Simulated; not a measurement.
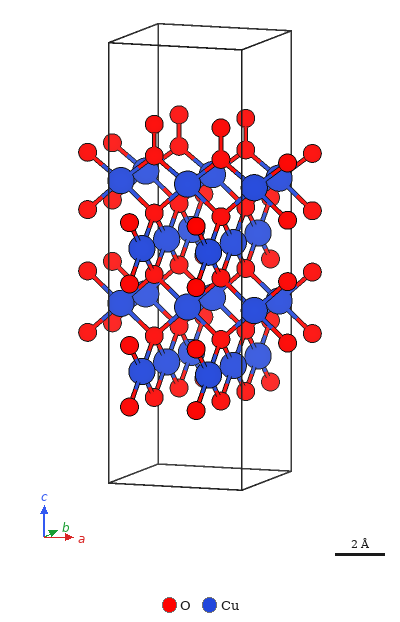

Fig. 1: The structure as given in the input (ball-and-stick view of the 2 × 2 repeat of the cell, with the vacuum cut short, seen slightly off an axis; bonded neighbours outside the cell are drawn too). An atom can appear more than once, as a periodic image.

# Cu$_{2}$O$_{3}$: geometry relaxation (part 1 of 3)

System: Cu$_{2}$O$_{3}$ (slab, 10 atoms in the cell).
Method: DFT PBE, scalar-relativistic, plane waves, PAW, no spin polarisation.

The structure derives from a Materials Project entry. The input holds or restrains some coordinates. Forces given for the steps count only the free coordinates. It belongs to a series of runs on one base structure; here: O put at a top O site.

**Log**
```
Engine: dft, aarch64-unknown-linux-gnu
Pseudopotentials: kind: paw
Pseudopotential: O, paw, valence charge 6, recommended cutoff 420 eV (normal), O.paw
Pseudopotential: Cu, paw, valence charge 19, recommended cutoff 420 eV (normal), Cu.paw
Functional definition: PBE
  parameter kappa = 0.804
  parameter beta = 0.06672455060314922
  exchange = pbe_x(kappa = kappa, mu = beta*pi^2/3)
  correlation = pbe_c(beta = beta)
Crystal: 10 atoms, lattice volume = 254.780 Å³
Basis set: ecut = 420 eV, 4845 PW (Γ), exchange–correlation on 40×40×400 points (8 copies of the dense FFT grid, shifted against one another)
Bands: 68, of which v1, the nominal top of the filled ones, is band 56 counted from 1 (55 counted from 0)
Symmetry: 2 space group operations
Space group: P2 (ITA 3), of the structure as read, at distance tolerance 6.3e-5 Å
k-points: 52 of 100
Non-local potential: O, projectors of the file, l = 0: 2, l = 1: 2, l = 2: 1
Non-local potential: Cu, projectors of the file, l = 0: 3, l = 1: 2, l = 2: 3, l = 3: 1
PAW form: soft (Blöchl's): semilocal exchange-correlation on the pseudo side does not see the compensation charge
PAW one-centre angular grid: O, 110 points (default); XC on 64 Gauss nodes
PAW one-centre angular grid: Cu, 590 points (default); XC on 64 Gauss nodes
Initial density: superposition of atomic densities (neutral atoms: chi_scale 0, normalization atom), corrected by the library's trained network
Initial wavefunctions: pseudopotential atomic-orbital guess
Functional: x = pbe(κ = 0.804, μ = 0.2195149727645171), c = pbe(β = 0.06672455060314922)
SCF iter   1: F=—  HF=-29893.022612 eV  |F-HF|=—  |Δ(HF+E_count)|=         —  Δρ=1.06e-2  dr2=8.02e-1  ethr=1.77e-3  p=0.066 e·Å  D=4.72e-2 V/Å  ΔV_dip=-1.38 eV  dr2_dipole=1.32e-1  V_vac-E_F(+/−)=7.14/8.53 eV  ⟨swp⟩=7.5  Hψ=14980  notcnv=0  defer=144
efield: sawtooth ramp at fractional position 0.9652 (placed from the atoms, in the widest stretch of the axis that holds none; the zero of the levels goes with the place), width 0.0400; the density the first Hamiltonian is built on has a dipole p = 0.066 e·Å; the dipole correction subtracts the counter field D = 4.72e-2 V/Å, which shifts the + side's vacuum level by -1.38 eV against the − side's; the planar-averaged density in the ramp window peaks in size at 1.1e-5 e/Å³
preconditioner: auto → LDOS  [metal: Δε(μ)=0.009 eV  Ē_g=11.132 eV  σ=0.100 eV  W_gap=0.05  n_scr=58 (ndim 8)  ℏωp=20.8 eV  f_vac=0.555  D(μ)=6.94/eV (n_scr^D=40)  β→1.0]
SCF iter   2: F=—  HF=-29893.000619 eV  |F-HF|=—  |Δ(HF+E_count)|=   2.20e-2  Δρ=6.20e-3  dr2=1.95e-1  ethr=7.16e-4  p=0.057 e·Å  D=4.02e-2 V/Å  ΔV_dip=-1.18 eV  dr2_dipole=5.69e-3  V_vac-E_F(+/−)=7.30/8.47 eV  ⟨swp⟩=2.0  Hψ=4416  notcnv=0  defer=214
SCF iter   3: F=—  HF=-29893.006983 eV  |F-HF|=—  |Δ(HF+E_count)|=   6.36e-3  Δρ=2.54e-3  dr2=3.10e-2  ethr=1.74e-4  p=0.056 e·Å  D=4.01e-2 V/Å  ΔV_dip=-1.17 eV  dr2_dipole=6.65e-3  V_vac-E_F(+/−)=7.30/8.47 eV  ⟨swp⟩=1.9  Hψ=3377  notcnv=0  defer=214
SCF iter   4: F=—  HF=-29893.006892 eV  |F-HF|=—  |Δ(HF+E_count)|=   9.02e-5  Δρ=1.33e-3  dr2=4.00e-3  ethr=2.76e-5  p=0.056 e·Å  D=3.95e-2 V/Å  ΔV_dip=-1.16 eV  dr2_dipole=1.80e-4  V_vac-E_F(+/−)=7.30/8.46 eV  ⟨swp⟩=1.1  Hψ=3318  notcnv=0  defer=214
SCF iter   5: F=—  HF=-29893.006350 eV  |F-HF|=—  |Δ(HF+E_count)|=   5.42e-4  Δρ=7.29e-4  dr2=2.42e-3  ethr=3.57e-6  p=0.055 e·Å  D=3.88e-2 V/Å  ΔV_dip=-1.14 eV  dr2_dipole=7.13e-4  V_vac-E_F(+/−)=7.32/8.45 eV  ⟨swp⟩=2.2  Hψ=4967  notcnv=0  defer=214
SCF iter   6: F=—  HF=-29893.006522 eV  |F-HF|=—  |Δ(HF+E_count)|=   1.71e-4  Δρ=6.89e-4  dr2=1.59e-3  ethr=2.16e-6  p=0.054 e·Å  D=3.86e-2 V/Å  ΔV_dip=-1.13 eV  dr2_dipole=6.61e-5  V_vac-E_F(+/−)=7.32/8.46 eV  ⟨swp⟩=2.0  Hψ=3682  notcnv=0  defer=214
SCF iter   7: F=—  HF=-29893.006526 eV  |F-HF|=—  |Δ(HF+E_count)|=   4.62e-6  Δρ=2.46e-4  dr2=3.19e-4  ethr=1.42e-6  p=0.054 e·Å  D=3.85e-2 V/Å  ΔV_dip=-1.13 eV  dr2_dipole=1.31e-4  V_vac-E_F(+/−)=7.33/8.46 eV  ⟨swp⟩=1.2  Hψ=3375  notcnv=0  defer=214
SCF iter   8: F=-29893.006549 eV  HF=-29893.006542 eV  |F-HF|=7.59e-6  |Δ(HF+E_count)|=   1.54e-5  Δρ=7.80e-5  dr2=2.01e-5  ethr=2.01e-8  p=0.054 e·Å  D=3.84e-2 V/Å  ΔV_dip=-1.12 eV  dr2_dipole=6.42e-6  V_vac-E_F(+/−)=7.33/8.46 eV  ⟨swp⟩=22.2  Hψ=37298  notcnv=0
SCF 1 converged in 8 iterations: F = -29893.006549 eV  dr2 = 2.01e-5
  greatest PAW one-centre occupation: 1.000 electrons in one spin orbital (limit 2), on the Cu atom at site 3 (counted from 0), in its partial waves of l = 0
relax step   1: F+E_penalty+E_count = -29893.00654932 eV  Δ(F+E_penalty+E_count) = +0.000e0 eV  max|allowed force component| = 2.208e0 eV/Å  Δτ_max = 0.0000 Å  (8 SCF iters, dr2 threshold 2.25e-5 eV, accepted)
Initial density: handed on by an earlier stage of this run
Initial wavefunctions: those handed on with the density
iter 1 solved again at ethr=6.59e-4 eV; its pass at ethr=3.10e-3 eV (dr2=7.38e-1 eV) is discarded
SCF iter   1: F=—  HF=-29893.078134 eV  |F-HF|=—  |Δ(HF+E_count)|=         —  Δρ=1.17e-2  dr2=7.31e-1  ethr=6.59e-4  p=0.054 e·Å  D=3.84e-2 V/Å  ΔV_dip=-1.12 eV  dr2_dipole=3.01e-1  V_vac-E_F(+/−)=7.31/8.44 eV  ⟨swp⟩=1.0  Hψ=9373  notcnv=0  defer=187
efield: sawtooth ramp at fractional position 0.9652 (handed on by an earlier solve), width 0.0400; the density the first Hamiltonian is built on has a dipole p = 0.054 e·Å; the dipole correction subtracts the counter field D = 3.84e-2 V/Å, which shifts the + side's vacuum level by -1.12 eV against the − side's; the planar-averaged density in the ramp window peaks in size at 6.5e-6 e/Å³
preconditioner: auto → LDOS  [metal: Δε(μ)=0.010 eV  Ē_g=11.134 eV  σ=0.100 eV  W_gap=0.05  n_scr=58 (ndim 8)  ℏωp=20.8 eV  f_vac=0.554  D(μ)=7.67/eV (n_scr^D=56)  β→1.0]
SCF iter   2: F=—  HF=-29893.049113 eV  |F-HF|=—  |Δ(HF+E_count)|=   2.90e-2  Δρ=4.20e-3  dr2=3.17e-2  ethr=6.53e-4  p=0.055 e·Å  D=3.88e-2 V/Å  ΔV_dip=-1.14 eV  dr2_dipole=6.00e-3  V_vac-E_F(+/−)=7.32/8.46 eV  ⟨swp⟩=2.0  Hψ=4089  notcnv=0  defer=187
SCF iter   3: F=—  HF=-29893.060700 eV  |F-HF|=—  |Δ(HF+E_count)|=   1.16e-2  Δρ=4.17e-3  dr2=5.99e-2  ethr=2.83e-5  p=0.055 e·Å  D=3.93e-2 V/Å  ΔV_dip=-1.15 eV  dr2_dipole=8.88e-3  V_vac-E_F(+/−)=7.30/8.45 eV  ⟨swp⟩=2.0  Hψ=6639  notcnv=0  defer=202
SCF iter   4: F=—  HF=-29893.058075 eV  |F-HF|=—  |Δ(HF+E_count)|=   2.62e-3  Δρ=1.56e-3  dr2=1.24e-2  ethr=2.83e-5  p=0.056 e·Å  D=3.97e-2 V/Å  ΔV_dip=-1.16 eV  dr2_dipole=4.81e-3  V_vac-E_F(+/−)=7.29/8.45 eV  ⟨swp⟩=2.0  Hψ=4548  notcnv=0  defer=222
SCF iter   5: F=—  HF=-29893.058746 eV  |F-HF|=—  |Δ(HF+E_count)|=   6.72e-4  Δρ=6.90e-4  dr2=1.15e-3  ethr=1.10e-5  p=0.056 e·Å  D=3.98e-2 V/Å  ΔV_dip=-1.17 eV  dr2_dipole=1.37e-6  V_vac-E_F(+/−)=7.29/8.46 eV  ⟨swp⟩=1.2  Hψ=3863  notcnv=0  defer=220
SCF iter   6: F=—  HF=-29893.058979 eV  |F-HF|=—  |Δ(HF+E_count)|=   2.32e-4  Δρ=4.77e-4  dr2=6.13e-4  ethr=1.03e-6  p=0.056 e·Å  D=3.99e-2 V/Å  ΔV_dip=-1.17 eV  dr2_dipole=1.36e-4  V_vac-E_F(+/−)=7.29/8.46 eV  ⟨swp⟩=2.0  Hψ=5042  notcnv=0  defer=220
SCF iter   7: F=—  HF=-29893.058984 eV  |F-HF|=—  |Δ(HF+E_count)|=   5.31e-6  Δρ=3.22e-4  dr2=2.50e-4  ethr=5.47e-7  p=0.056 e·Å  D=4.00e-2 V/Å  ΔV_dip=-1.17 eV  dr2_dipole=1.22e-5  V_vac-E_F(+/−)=7.29/8.46 eV  ⟨swp⟩=2.0  Hψ=4775  notcnv=0  defer=220
SCF iter   8: F=-29893.058952 eV  HF=-29893.058988 eV  |F-HF|=3.63e-5  |Δ(HF+E_count)|=   4.29e-6  Δρ=8.49e-5  dr2=4.74e-5  ethr=8.93e-8  p=0.056 e·Å  D=4.01e-2 V/Å  ΔV_dip=-1.17 eV  dr2_dipole=1.86e-5  V_vac-E_F(+/−)=7.28/8.46 eV  ⟨swp⟩=20.1  Hψ=36099  notcnv=0
SCF 2 converged in 8 iterations: F = -29893.058952 eV  dr2 = 4.74e-5
  Residual-converged pass: ⟨swp⟩=1.0  Hψ=3744  notcnv=0  max |occ|·‖R‖ = 7.0e-9 eV (tolerance 1.0e-8 eV)  dr2=4.74e-5  dr2_onsite=1.55e-6  max |Δocc| = 6.6e-11
  greatest PAW one-centre occupation: 1.000 electrons in one spin orbital (limit 2), on the Cu atom at site 7 (counted from 0), in its partial waves of l = 0
relax step   2: F+E_penalty+E_count = -29893.05895188 eV  Δ(F+E_penalty+E_count) = -5.240e-2 eV  max|allowed force component| = 1.484e0 eV/Å  Δτ_max = 0.0517 Å  (8 SCF iters, dr2 threshold 1.00e-4 eV, accepted)
iter 1 solved again at ethr=1.80e-3 eV; its pass at ethr=3.10e-3 eV (dr2=2.02e0 eV) is discarded
SCF iter   1: F=—  HF=-29893.155821 eV  |F-HF|=—  |Δ(HF+E_count)|=         —  Δρ=1.80e-2  dr2=1.99e0  ethr=1.80e-3  p=0.056 e·Å  D=4.01e-2 V/Å  ΔV_dip=-1.17 eV  dr2_dipole=8.64e-1  V_vac-E_F(+/−)=7.25/8.43 eV  ⟨swp⟩=1.0  Hψ=10000  notcnv=0  defer=192
efield: sawtooth ramp at fractional position 0.9652 (handed on by an earlier solve), width 0.0400; the density the first Hamiltonian is built on has a dipole p = 0.056 e·Å; the dipole correction subtracts the counter field D = 4.01e-2 V/Å, which shifts the + side's vacuum level by -1.17 eV against the − side's; the planar-averaged density in the ramp window peaks in size at 3.8e-6 e/Å³
preconditioner: auto → LDOS  [metal: Δε(μ)=0.033 eV  Ē_g=11.123 eV  σ=0.100 eV  W_gap=0.19  n_scr=58 (ndim 8)  ℏωp=20.8 eV  f_vac=0.552  D(μ)=8.00/eV (n_scr^D=58)  β→1.0]
SCF iter   2: F=—  HF=-29893.097122 eV  |F-HF|=—  |Δ(HF+E_count)|=   5.87e-2  Δρ=6.51e-3  dr2=8.92e-2  ethr=1.78e-3  p=0.059 e·Å  D=4.20e-2 V/Å  ΔV_dip=-1.23 eV  dr2_dipole=1.95e-2  V_vac-E_F(+/−)=7.23/8.46 eV  ⟨swp⟩=2.0  Hψ=4931  notcnv=0  defer=194
SCF iter   3: F=—  HF=-29893.116488 eV  |F-HF|=—  |Δ(HF+E_count)|=   1.94e-2  Δρ=7.07e-3  dr2=1.57e-1  ethr=7.96e-5  p=0.059 e·Å  D=4.22e-2 V/Å  ΔV_dip=-1.24 eV  dr2_dipole=1.72e-2  V_vac-E_F(+/−)=7.22/8.46 eV  ⟨swp⟩=2.0  Hψ=7182  notcnv=0  defer=236
SCF iter   4: F=—  HF=-29893.107857 eV  |F-HF|=—  |Δ(HF+E_count)|=   8.63e-3  Δρ=2.17e-3  dr2=2.44e-2  ethr=7.96e-5  p=0.060 e·Å  D=4.28e-2 V/Å  ΔV_dip=-1.26 eV  dr2_dipole=9.51e-3  V_vac-E_F(+/−)=7.20/8.45 eV  ⟨swp⟩=2.0  Hψ=4511  notcnv=0  defer=240
SCF iter   5: F=—  HF=-29893.109067 eV  |F-HF|=—  |Δ(HF+E_count)|=   1.21e-3  Δρ=1.04e-3  dr2=2.62e-3  ethr=2.18e-5  p=0.061 e·Å  D=4.34e-2 V/Å  ΔV_dip=-1.27 eV  dr2_dipole=1.40e-5  V_vac-E_F(+/−)=7.19/8.46 eV  ⟨swp⟩=1.5  Hψ=3383  notcnv=0  defer=240
SCF iter   6: F=—  HF=-29893.109303 eV  |F-HF|=—  |Δ(HF+E_count)|=   2.37e-4  Δρ=8.80e-4  dr2=1.83e-3  ethr=2.34e-6  p=0.061 e·Å  D=4.36e-2 V/Å  ΔV_dip=-1.28 eV  dr2_dipole=2.43e-4  V_vac-E_F(+/−)=7.18/8.46 eV  ⟨swp⟩=2.0  Hψ=4962  notcnv=0  defer=240
SCF iter   7: F=—  HF=-29893.109253 eV  |F-HF|=—  |Δ(HF+E_count)|=   5.07e-5  Δρ=5.00e-4  dr2=5.07e-4  ethr=1.64e-6  p=0.062 e·Å  D=4.38e-2 V/Å  ΔV_dip=-1.28 eV  dr2_dipole=4.60e-6  V_vac-E_F(+/−)=7.18/8.46 eV  ⟨swp⟩=2.0  Hψ=4798  notcnv=0  defer=240
SCF iter   8: F=—  HF=-29893.109307 eV  |F-HF|=—  |Δ(HF+E_count)|=   5.41e-5  Δρ=1.16e-4  dr2=8.45e-5  ethr=8.93e-8  p=0.062 e·Å  D=4.39e-2 V/Å  ΔV_dip=-1.29 eV  dr2_dipole=3.52e-5  V_vac-E_F(+/−)=7.17/8.46 eV  ⟨swp⟩=20.2  Hψ=37468  notcnv=0
SCF iter   9: F=-29893.109352 eV  HF=-29893.109353 eV  |F-HF|=1.31e-6  |Δ(HF+E_count)|=   4.66e-5  Δρ=2.40e-5  dr2=2.01e-6  ethr=7.55e-8  p=0.062 e·Å  D=4.40e-2 V/Å  ΔV_dip=-1.29 eV  dr2_dipole=5.85e-7  V_vac-E_F(+/−)=7.17/8.46 eV  ⟨swp⟩=16.7  Hψ=35371  notcnv=0
SCF 3 converged in 9 iterations: F = -29893.109352 eV  dr2 = 2.01e-6
relax step   3: F+E_penalty+E_count = -29893.10935197 eV  Δ(F+E_penalty+E_count) = -5.040e-2 eV  max|allowed force component| = 9.737e-2 eV/Å  Δτ_max = 0.0786 Å  (9 SCF iters, dr2 threshold 1.00e-4 eV, accepted)
```

The PBE relaxation behind this (10 atoms in its input) took 7.2 min on 2 threads of Arm Neoverse V1, with a peak memory of 0.92 GiB. Command: `dft run input.yaml --threads 2 --pin off --max-ram 5120MiB --backend cpu --events-out ev --progress --plain --runs-dir out`. The host was shared, and the program was a development build.
